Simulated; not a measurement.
# FeSe2 (Pnnm): seeking the equilibrium cell, part 2 of 3

Aim: the volume at which the pressure of FeSe2 (Pnnm) vanishes.

DFT r²SCAN, scalar-relativistic, plane waves, PAW. The steps go on from the part before.

### 3 Another level, run 2

input.yaml reads:

```yaml
crystal:
  lattice:
    - [4.8035301614, 0.0, 0.0]
    - [0.0, 5.7758262596, 0.0]
    - [0.0, 0.0, 3.5992153342]
  atoms:
    - { symbol: Fe, position: [0.0, 0.0, 0.0], spin: 4.0 }
    - { symbol: Fe, position: [0.5, 0.5, 0.5], spin: 4.0 }
    - { symbol: Se, position: [0.2182156323, 0.3674531226, 0.0] }
    - { symbol: Se, position: [0.7817843677, 0.6325468774, 0.0] }
    - { symbol: Se, position: [0.7182156323, 0.1325468774, 0.5] }
    - { symbol: Se, position: [0.2817843677, 0.8674531226, 0.5] }
basis:
  ecutwfc: 500
  ecutrho_ratio: 4
kpoints:
  mp_grid: { grid: [6, 6, 8] }
hamiltonian:
  xc: r2scan
scf:
  occupations: { method: gaussian, width: 0.05 }
output:
  forces: true
  stress: true
  eigenvalues: true
  populations: true
magnetization:
  spin_polarized: true
relax:
  f_tol: 0.02
  max_steps: 40
  cell: { stress_tol: 0.2, fix: [volume] }
```

Run with:

```sh
dft run input.yaml --threads 2 --pin off --max-ram 5120MiB --backend cpu --events-out ev --progress --plain --runs-dir out
```

What it wrote:

```text
Warning: RAYON_NUM_THREADS=2 ignored (pool sized by the plan → 2); use --threads N
Engine: dft, x86_64-unknown-linux-gnu
Pseudopotentials: kind: paw
Pseudopotential: Fe, paw, valence charge 16, recommended cutoff 500 eV (meta_gga), Fe.paw
Pseudopotential: Se, paw, valence charge 16, recommended cutoff 500 eV (meta_gga), Se.paw
Functional definition: r2SCAN
  parameter k0 = 0.174
  parameter k1 = 0.065
  parameter a1 = 4.9479
  exchange = r2scan_x(k0 = k0, k1 = k1, a1 = a1)
  correlation = r2scan_c
Crystal: 6 atoms, lattice volume = 99.858 Å³
Basis set: ecut = 500 eV, 2541 PW (Γ), exchange–correlation on 144×180×108 points (64 copies of the dense FFT grid, shifted against one another)
Bands: 63, of which v1, the nominal top of the filled ones, is band 48 counted from 1 (47 counted from 0)
Symmetry: 8 space group operations
Space group: Pnnm (ITA 58), of the structure as read, at distance tolerance 4.6e-5 Å
Magnetic group: BNS 58.393 (UNI 491), of the structure as read, at distance tolerance 4.6e-5 Å
k-points: 80 of 288
Non-local potential: Fe, projectors of the file, l = 0: 3, l = 1: 2, l = 2: 3, l = 3: 1
Non-local potential: Se, projectors of the file, l = 0: 2, l = 1: 2, l = 2: 3, l = 3: 1
PAW form: soft (Blöchl's): semilocal exchange-correlation on the pseudo side does not see the compensation charge
PAW frozen core: Fe, regenerated for the run's functional (the file was generated under x = pbe(κ = 0.804, μ = 0.2195149727645171), c = pbe(β = 0.06672455060314922))
PAW frozen core: Se, regenerated for the run's functional (the file was generated under x = pbe(κ = 0.804, μ = 0.2195149727645171), c = pbe(β = 0.06672455060314922))
PAW one-centre angular grid: Fe, 590 points (default); XC on 160 Gauss nodes
PAW one-centre angular grid: Se, 590 points (default); XC on 160 Gauss nodes
Initial density: superposition of atomic densities (chi_scale 0.1, normalization cell, long waves kept (reshape's long-wave potential 0.00 eV rms))
Starting moments: Σ|m| = 8 μB on 2 of 6 sites
Initial wavefunctions: pseudopotential atomic-orbital guess
Functional: x = r2scan, c = r2scan; τ floored in thin density (d = 2e-4 eV/Å³)
SCF iter   1: F=—  HF=-30881.866841 eV  |F-HF|=—  |Δ(HF+E_count)|=         —  Δρ=4.57e-2 (↑2.10e-2 ↓4.57e-2)  dr2=4.51e0  dr2_τ=3.67e-2  dr2_m=3.79e-1  M=6.097 μB ∫|m|=6.874 μB  β_m=1.00  ethr=3.10e-3  ⟨swp⟩=5.7  Hψ=35171  notcnv=0  defer=37
Mixer restart at iter 1: flushing history
preconditioner: auto → Kerker (q_TF=auto, 2.710 Å⁻¹)  [metal: Δε(μ)=0.006 eV  Ē_g=11.865 eV  σ=0.050 eV  W_gap=0.06  n_scr=34 (ndim 8)  ℏωp=23.5 eV  f_vac=0.000  D(μ)=7.72/eV (n_scr^D=86)]
spin=Collinear: Kerker preconditioning applied to the charge; magnetization (m = ρ↑ − ρ↓) channel mixes plain (no charge-response kernel on spin).
SCF iter   2: F=—  HF=-30883.219184 eV  |F-HF|=—  |Δ(HF+E_count)|=    1.35e0  Δρ=2.75e-2 (↑1.78e-2 ↓2.75e-2)  dr2=2.82e0  dr2_τ=9.71e-3  dr2_m=5.68e-2  M=5.695 μB ∫|m|=6.704 μB  β_m=0.38  ethr=3.10e-3  ⟨swp⟩=2.2  Hψ=13317  notcnv=0  defer=1210  κ⁻¹=1.0e0(r=1)
SCF iter   3: F=—  HF=-30883.934557 eV  |F-HF|=—  |Δ(HF+E_count)|=   7.15e-1  Δρ=2.09e-2 (↑2.09e-2 ↓1.26e-2)  dr2=1.09e0  dr2_τ=2.41e-3  dr2_m=1.07e-1  M=4.510 μB ∫|m|=6.180 μB  β_m=0.44  ethr=2.93e-3  ⟨swp⟩=2.9  Hψ=16811  notcnv=0  defer=1219  κ⁻¹=6.1e-2(r=2)
SCF iter   4: F=—  HF=-30884.298909 eV  |F-HF|=—  |Δ(HF+E_count)|=   3.64e-1  Δρ=2.04e-2 (↑2.04e-2 ↓1.20e-2)  dr2=4.22e-1  dr2_τ=4.22e-3  dr2_m=1.48e-1  M=3.812 μB ∫|m|=5.600 μB  β_m=1.00  ethr=1.14e-3  ⟨swp⟩=2.2  Hψ=13535  notcnv=0  defer=1282  κ⁻¹=1.9e-2(r=3)
SCF iter   5: F=—  HF=-30885.015271 eV  |F-HF|=—  |Δ(HF+E_count)|=   7.16e-1  Δρ=8.58e-3 (↑8.58e-3 ↓6.75e-3)  dr2=7.22e-2  dr2_τ=8.77e-4  dr2_m=2.90e-2  M=3.661 μB ∫|m|=4.982 μB  β_m=1.00  ethr=4.40e-4  ⟨swp⟩=2.8  Hψ=19655  notcnv=0  defer=1290  κ⁻¹=7.8e-3(r=4)
SCF iter   6: F=—  HF=-30885.188374 eV  |F-HF|=—  |Δ(HF+E_count)|=         —  Δρ=1.08e-2 (↑1.08e-2 ↓7.92e-3)  dr2=3.31e-2  dr2_τ=1.28e-3  dr2_m=6.99e-2  M=3.417 μB ∫|m|=4.566 μB  β_m=1.00  ethr=7.52e-5  ⟨swp⟩=2.0  Hψ=19874  notcnv=0  defer=1355
Mixer restart at iter 6: flushing history
SCF iter   7: F=—  HF=-30889.078367 eV  |F-HF|=—  |Δ(HF+E_count)|=         —  Δρ=1.15e-1 (↑1.15e-1 ↓1.08e-1)  dr2=6.17e-1  dr2_τ=1.66e-1  dr2_m=1.08e1  M=0.000 μB ∫|m|=0.702 μB  β_m=1.00  ethr=3.45e-5  ⟨swp⟩=2.0  Hψ=16670  notcnv=0  defer=1355
Mixer restart at iter 7: flushing history
SCF iter   8: F=—  HF=-30886.118571 eV  |F-HF|=—  |Δ(HF+E_count)|=    2.96e0  Δρ=2.02e-2 (↑4.18e-3 ↓2.02e-2)  dr2=5.16e-1  dr2_τ=1.45e-3  dr2_m=6.84e-2  M=0.000 μB ∫|m|=0.276 μB  β_m=0.30  ethr=5.21e-5  ⟨swp⟩=3.4  Hψ=22840  notcnv=0  defer=1355
SCF iter   9: F=—  HF=-30886.073689 eV  |F-HF|=—  |Δ(HF+E_count)|=   4.49e-2  Δρ=1.01e-2 (↑5.12e-3 ↓1.01e-2)  dr2=9.44e-2  dr2_τ=1.51e-3  dr2_m=4.36e-2  M=0.000 μB ∫|m|=0.230 μB  β_m=0.30  ethr=5.21e-5  ⟨swp⟩=3.0  Hψ=21087  notcnv=0  defer=1436  κ⁻¹=1.0e0(r=1)
SCF iter  10: F=—  HF=-30886.072758 eV  |F-HF|=—  |Δ(HF+E_count)|=   9.31e-4  Δρ=5.59e-3 (↑5.59e-3 ↓5.23e-3)  dr2=2.91e-2  dr2_τ=5.58e-4  dr2_m=2.19e-2  M=0.000 μB ∫|m|=0.167 μB  β_m=0.30  ethr=5.21e-5  ⟨swp⟩=2.0  Hψ=12272  notcnv=0  defer=1436  κ⁻¹=2.0e-2(r=2)
SCF iter  11: F=—  HF=-30886.072236 eV  |F-HF|=—  |Δ(HF+E_count)|=   5.22e-4  Δρ=2.34e-3 (↑2.34e-3 ↓9.69e-4)  dr2=4.56e-3  dr2_τ=7.37e-5  dr2_m=1.56e-3  M=0.000 μB ∫|m|=0.054 μB  β_m=0.30  ethr=3.03e-5  ⟨swp⟩=2.0  Hψ=15863  notcnv=0  defer=1436  κ⁻¹=5.8e-3(r=3)
SCF iter  12: F=—  HF=-30886.074624 eV  |F-HF|=—  |Δ(HF+E_count)|=   2.39e-3  Δρ=1.04e-3 (↑7.24e-4 ↓1.04e-3)  dr2=1.91e-3  dr2_τ=1.63e-5  dr2_m=1.07e-4  M=0.000 μB ∫|m|=0.013 μB  β_m=0.30  ethr=4.75e-6  ⟨swp⟩=2.0  Hψ=16586  notcnv=0  defer=1436  κ⁻¹=4.4e-4(r=4)
SCF iter  13: F=—  HF=-30886.076951 eV  |F-HF|=—  |Δ(HF+E_count)|=   2.33e-3  Δρ=4.49e-4 (↑4.49e-4 ↓3.17e-4)  dr2=6.43e-4  dr2_τ=2.39e-6  dr2_m=1.97e-5  M=0.000 μB ∫|m|=0.011 μB  β_m=0.30  ethr=1.99e-6  ⟨swp⟩=2.0  Hψ=18418  notcnv=0  defer=1436  κ⁻¹=3.0e-5(r=5)
SCF iter  14: F=—  HF=-30886.076878 eV  |F-HF|=—  |Δ(HF+E_count)|=   7.28e-5  Δρ=2.02e-4 (↑1.49e-4 ↓2.02e-4)  dr2=6.21e-5  dr2_τ=1.25e-6  dr2_m=5.91e-6  M=0.000 μB ∫|m|=0.005 μB  β_m=0.30  ethr=6.69e-7  ⟨swp⟩=2.0  Hψ=13403  notcnv=0  defer=1436  κ⁻¹=1.0e-5(r=6)
SCF iter  15: F=—  HF=-30886.076918 eV  |F-HF|=—  |Δ(HF+E_count)|=   3.99e-5  Δρ=1.64e-4 (↑1.62e-4 ↓1.64e-4)  dr2=7.81e-5  dr2_τ=3.21e-7  dr2_m=1.48e-7  M=0.000 μB ∫|m|=0.001 μB  β_m=0.30  ethr=6.47e-8  ⟨swp⟩=2.0  Hψ=17790  notcnv=0  defer=1436  κ⁻¹=6.7e-6(r=7)
SCF iter  16: F=—  HF=-30886.076947 eV  |F-HF|=—  |Δ(HF+E_count)|=   2.97e-5  Δρ=1.22e-4 (↑1.22e-4 ↓1.05e-4)  dr2=4.64e-5  dr2_τ=1.57e-7  dr2_m=1.67e-7  M=0.000 μB ∫|m|=0.001 μB  β_m=0.30  ethr=6.47e-8  ⟨swp⟩=2.0  Hψ=14433  notcnv=0  defer=1436  κ⁻¹=1.3e-6(r=8)
SCF iter  17: F=—  HF=-30886.076962 eV  |F-HF|=—  |Δ(HF+E_count)|=   1.42e-5  Δρ=5.19e-5 (↑5.19e-5 ↓3.58e-5)  dr2=6.88e-6  dr2_τ=4.10e-8  dr2_m=2.76e-7  M=0.000 μB ∫|m|=0.000 μB  β_m=0.30  ethr=4.84e-8  ⟨swp⟩=2.1  Hψ=11707  notcnv=0  defer=1436  κ⁻¹=2.1e-6(r=8)
SCF iter  18: F=—  HF=-30886.076963 eV  |F-HF|=—  |Δ(HF+E_count)|=   1.04e-6  Δρ=5.27e-5 (↑3.04e-5 ↓5.27e-5)  dr2=4.63e-6  dr2_τ=2.99e-8  dr2_m=1.43e-7  M=0.000 μB ∫|m|=0.000 μB  β_m=0.30  ethr=7.17e-9  ⟨swp⟩=2.0  Hψ=17770  notcnv=0  defer=1436  κ⁻¹=4.1e-7(r=8)
SCF iter  19: F=—  HF=-30886.076963 eV  |F-HF|=—  |Δ(HF+E_count)|=   3.84e-7  Δρ=9.18e-6 (↑5.45e-6 ↓9.18e-6)  dr2=9.77e-8  dr2_τ=1.08e-9  dr2_m=8.45e-9  M=0.000 μB ∫|m|=0.000 μB  β_m=0.30  ethr=4.82e-9  ⟨swp⟩=2.0  Hψ=11113  notcnv=0  defer=1436  κ⁻¹=1.1e-6(r=8)
SCF iter  20: F=—  HF=-30886.076963 eV  |F-HF|=—  |Δ(HF+E_count)|=   5.85e-8  Δρ=5.97e-6 (↑5.62e-6 ↓5.97e-6)  dr2=9.26e-8  dr2_τ=7.33e-10  dr2_m=9.33e-10  M=0.000 μB ∫|m|=0.000 μB  β_m=0.30  ethr=1.02e-10  ⟨swp⟩=2.0  Hψ=16999  notcnv=0  defer=1436  κ⁻¹=5.1e-6(r=8)
SCF iter  21: F=—  HF=-30886.076963 eV  |F-HF|=—  |Δ(HF+E_count)|=   3.36e-9  Δρ=3.08e-6 (↑2.61e-6 ↓3.08e-6)  dr2=1.68e-8  dr2_τ=2.57e-10  dr2_m=6.10e-10  M=0.000 μB ∫|m|=0.000 μB  β_m=0.30  ethr=9.64e-11  ⟨swp⟩=2.0  Hψ=12859  notcnv=0  defer=1436  κ⁻¹=1.9e-6(r=8)
SCF iter  22: F=-30886.076963 eV  HF=-30886.076963 eV  |F-HF|=1.01e-8  |Δ(HF+E_count)|=   8.12e-9  Δρ=1.83e-6 (↑1.72e-6 ↓1.83e-6)  dr2=1.36e-8  dr2_τ=3.62e-11  dr2_m=6.66e-11  M=0.000 μB ∫|m|=0.000 μB  ethr=1.75e-11  ⟨swp⟩=7.2  Hψ=45058  notcnv=0
WARN: the starting moments were not kept: the SCF closed with an absolute magnetisation of 3.1e-5 μB, where they sum to 8 μB in size (2 sites). That is at most 0.1 of that sum. Measured as dr2_m measures the in/out step, that magnetisation stands 1.4e-10 eV from none, at or under the dr2_threshold of 1.0e-7 eV: it is no larger than a step whose dr2_m would equal this threshold. The system may hold no moment; this SCF shows only that its start led to no more than that. To try another start: raise the starting moments (crystal.atoms[].spin, magnetization.per_species, magnetization.initial_magnetization, or on a non-collinear deck that types none of these the spinor_matrix: blocks that start its atoms; where the total moment is fixed, keep their sum and leave initial_magnetization as it is; typed ones take the place of any that the run laid by itself, positive ones on a crystal's lanthanoids without a Hubbard term where scf.initial_density.shell_occupations: [] is typed) or, if the notice of its spin-set hold's release reads "site moments contracting" or "site moments show no strong build", lengthen the hold (scf.mixing.spin_hold: { on: { confirm: 4 } }). Each may lead to a state that holds a moment. A second SCF, from the converged charge density, with the starting moments and any scf.initial_density.shell_occupations laid on it anew, would have followed, and was not run: the deck does not ask for one (magnetization.retry_lost_moments is false, the default). To let it run, set magnetization.retry_lost_moments: true and run the deck again, where that key's refused combinations let it; where memory then withholds it, that run's warning says so.
SCF 1 converged in 22 iterations: F = -30886.076963 eV  dr2 = 1.36e-8
relax step   1: F+E_penalty+E_count = -30886.07696300 eV  Δ(F+E_penalty+E_count) = +0.000e0 eV  max|allowed force component| = 2.378e-1 eV/Å  Δτ_max = 0.0000 Å  P = -1.373 GPa  Ω = 99.858 Å³  fix = [volume]  reactions: volume -1.373 GPa  (22 SCF iters, dr2 threshold 1.00e-7 eV, accepted)
[... 19 lines left out ...]
relax step   2: F+E_penalty+E_count = -30886.09023574 eV  Δ(F+E_penalty+E_count) = -1.327e-2 eV  max|allowed force component| = 4.058e-2 eV/Å  Δτ_max = 0.0231 Å  P = -1.436 GPa  Ω = 99.858 Å³  energy of the carried Pulay correction = -2.237e-17 eV  fix = [volume]  reactions: volume -1.436 GPa  (10 SCF iters, dr2 threshold 6.00e-7 eV, accepted)
[... 15 lines left out ...]
relax step   3: F+E_penalty+E_count = -30886.09100371 eV  Δ(F+E_penalty+E_count) = -7.680e-4 eV  max|allowed force component| = 3.863e-2 eV/Å  Δτ_max = 0.0073 Å  P = -1.384 GPa  Ω = 99.858 Å³  energy of the carried Pulay correction = -2.237e-17 eV  fix = [volume]  reactions: volume -1.384 GPa  (10 SCF iters, dr2 threshold 6.00e-7 eV, accepted)
[... 14 lines left out ...]
relax step   4: F+E_penalty+E_count = -30886.09146736 eV  Δ(F+E_penalty+E_count) = -4.637e-4 eV  max|allowed force component| = 1.008e-3 eV/Å  Δτ_max = 0.0033 Å  P = -1.415 GPa  Ω = 99.858 Å³  energy of the carried Pulay correction = -2.237e-17 eV  fix = [volume]  reactions: volume -1.415 GPa  (9 SCF iters, dr2 threshold 2.34e-7 eV, accepted)
[... 16 lines left out ...]
relax step   5: F+E_penalty+E_count = -30886.09146470 eV  Δ(F+E_penalty+E_count) = +2.666e-6 eV  max|allowed force component| = 1.010e-3 eV/Å  Δτ_max = 0.0000 Å  P = -1.415 GPa  Ω = 99.858 Å³  fix = [volume]  reactions: volume -1.415 GPa  stress off target by 8.35e-2 GPa on what of the cell is left free  SCF on the basis re-selected at this cell (its energy is not comparable with the rows above)  (10 SCF iters)
basis re-selected at this cell: Δ(F+E_penalty+E_count) = +2.666e-6 eV, ΔP = +0.000 GPa vs the last step (what re-selecting the basis moved, of the pressure what is left beyond the Pulay correction that the steps carried, after the strain that the cell walked since its last selection, with what the two solves' SCF thresholds leave and, on support functions, any second-order correction that the steps lacked; it is no measure of the basis error at this ecutwfc). This SCF's stress stands 8.35e-2 GPa from its target on what of the cell is left free (relax.cell.stress_tol is 2.00e-1 GPa) and its largest allowed force component is 1.01e-3 eV/Å (relax.f_tol is 2.00e-2 eV/Å): within both
SCF converged after 10 iterations
Stability not checked: this state was not tested for a lower state beside it, because the mixer in use, unlike msr1, does not test its closes by its own steps (another_mixer; see scf.mixing.algorithm and scf.lower_state_search)
Magnetization: 0.0000 μB (48.0000 up, 48.0000 down)
Absolute magnetization: 0.0000 μB (∫|ρ↑−ρ↓|, with the PAW one-centre terms)
Spin contamination: 0.0000 ħ² per cell (⟨S²⟩ above its minimum at these occupations)
Per-site moments (μB) at R_I (Å): [(8.056522345696579e-8, 0.9781265945295236), (8.056522330483428e-8, 0.9781265945295237), (-2.750425857694662e-8, 0.9781265945295242), (-2.750425821920904e-8, 0.9781265945295236), (-2.7504258516820563e-8, 0.9781265945295242), (-2.750425839744124e-8, 0.9781265945295237)]
Free energy (F): -30886.091465 eV
Harris-Foulkes:  -30886.091465 eV  (|F-HF|=2.55e-11)
Internal energy: -30886.091465 eV  (E = F + TS)
E sigma→0 (E₀):  -30886.091465 eV
Fermi energy:    13.653152 eV
--- Per-component energies (eV) ---
  E_band       = -1912.857947
  E_kinetic    = 1186.656350
  E_local      = -13398.747320  (includes V_loc(G=0)·N_el)
  E_nonlocal   = -1937.433640
  E_hartree    = 6385.730698
  E_xc         = -622.639456
  E_vxc        = -763.297812  (∫ρ·V_xc dr)
  E_paw        = -10458.126420  (= ΣΔE_a)
  E_vpaw       = 183.845045  (= ΣTr[D̂ρ^β])
  E_aug_tail   = -0.000285  (compensation charges beyond the density's cutoff)
  E_vtau       = 44.657915  (kinetic-family band-sum trace: ∫τ·v_τ [+ j·A + Jᵃ·Aᵃ] dr)
  E_ewald      = -12033.893361
  E_core_change = -7.638031  (= ΣΔE_core)
  E_smearing   = -0.000000  (= −TS)
  E_closure    = 0.000000  (closes the sum)
  Σ components = -30886.091465   (vs F -30886.091465, Δ=0.00e0)
--- Forces (eV/Å), atoms counted from 1 ---
  atom   1  Fe     0.00000000    -0.00000000     0.00000000
  atom   2  Fe     0.00000000     0.00000000     0.00000000
  atom   3  Se     0.00081622     0.00101000    -0.00000000
  atom   4  Se    -0.00081622    -0.00101000     0.00000000
  atom   5  Se     0.00081622    -0.00101000     0.00000000
  atom   6  Se    -0.00081622     0.00101000    -0.00000000
  max |Σ_I F_I| component: 8.67e-19 eV/Å
--- Stress (GPa, compression-positive) ---
       -1.343786      -0.000000      -0.000000
       -0.000000      -1.498336      -0.000000
       -0.000000      -0.000000      -1.402329
  P = ⅓ Tr σ = -1.4148 GPa (-14.148 kbar)
--- Band table (eV; the first three rows and the last of 160) ---
  k-point 0 ↑: bands = ["-76.3718", "-76.3718", "-41.2280", "-41.2276", "-41.0982", "-41.0980", "-41.0719", "-41.0714", "-36.0119", "-36.0107", "-35.9685", "-35.9666", "-35.9618", "-35.9597", "-35.9508", "-35.9494", "-35.9416", "-35.9382", "-35.9284", "-35.9273", "-35.8306", "-35.8300", "-35.8290", "-35.8284", "-35.8276", "-35.8262", "-35.8241", "-35.8239", "-3.4271", "-1.1408", "0.0403", "0.6135", "6.0201", "7.3606", "8.4208", "8.5919", "9.5510", "9.8228", "10.0334", "10.2028", "10.2592", "11.9443", "12.2766", "12.3446", "12.3760", "12.4253", "12.4346", "12.9208", "14.4188", "14.5828", "16.0298", "16.3425", "16.6694", "16.7861", "18.5757", "19.0969", "20.7391", "20.7697", "21.0442", "22.5210", "23.0393", "23.1275", "25.0864"]
[... 3 lines left out ...]
--- Relaxed structure (4 steps of the walk, 4 accepted, 1 SCFs on fresh bases) ---
  F+E_penalty+E_count = -30886.09146470 eV   max|allowed force component| = 1.010e-3 eV/Å   (the final SCF, on the basis selected at the relaxed cell)
  cell:  # Å, volume = 99.8579 Å³
    - [4.800145848966423, 2.9412517832074003e-33, 9.471827776430612e-34]
    - [3.536598858493144e-33, 5.782360339911002, 2.2599834927954654e-19]
    - [7.097102886909864e-34, 1.4083123135479563e-19, 3.5976829491824045]
  atoms:
    - { symbol: Fe, position: [3.009459393559866e-20, 1.8756374326828278e-35, -5.835206783858538e-37] }
    - { symbol: Fe, position: [0.5, 0.5000000000000001, 0.5] }
    - { symbol: Se, position: [0.21339305732518135, 0.36984202662391635, 2.128066654270388e-19] }
    - { symbol: Se, position: [0.7866069426748187, 0.6301579733760839, -2.1280666542703881e-19] }
    - { symbol: Se, position: [0.7133930573251813, 0.13015797337608373, 0.5] }
    - { symbol: Se, position: [0.2866069426748186, 0.8698420266239162, 0.5] }
--- Löwdin populations: 6 sites ---
  site symbol       q [e]    m [muB]
     0     Fe     15.6527     0.0000
     1     Fe     15.6527     0.0000
     2     Se     16.0537    -0.0000
     3     Se     16.0537    -0.0000
     4     Se     16.0537    -0.0000
     5     Se     16.0537    -0.0000
  spilling = 0.004998 (of n_electrons = 96.000000)
```

Wall time 7.4 min (2 threads of Intel Xeon Platinum 8259CL at 2.50GHz (Skylake/Cascade Lake), shared host); peak memory 1.3 GiB.

Relaxation path:

```csv
step,energy from step 1 (meV/atom),largest force component (eV/Å),pressure (GPa),volume (Å³/atom)
1,0.0,0.238,-1.37,16.643
2,-2.2,0.041,-1.44,16.643
3,-2.3,0.039,-1.38,16.643
4,-2.4,0.001,-1.42,16.643
5,-2.4,0.001,-1.41,16.643
```

Step 1 is the start. Step 5 repeats the geometry before it on a plane-wave basis chosen anew for the final cell, which leaves the energy as it was. The run keeps the 8 symmetry operations that it found, so it can't reach a distortion that breaks them.

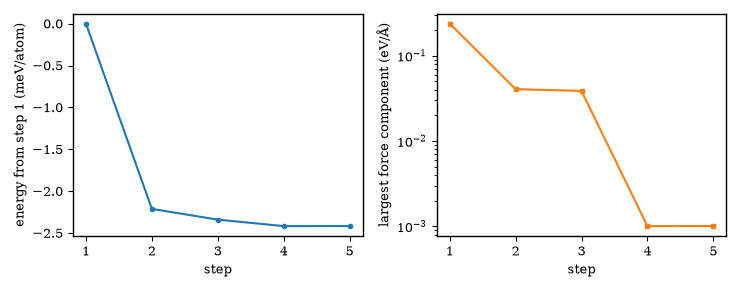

Energy (left) and largest force (right) by step.

In short: volume 16.643 Å³/atom, pressure -1.41 GPa, gap on the mesh 0.81 eV, no moment left.

(Continued in part 3 of 3.)
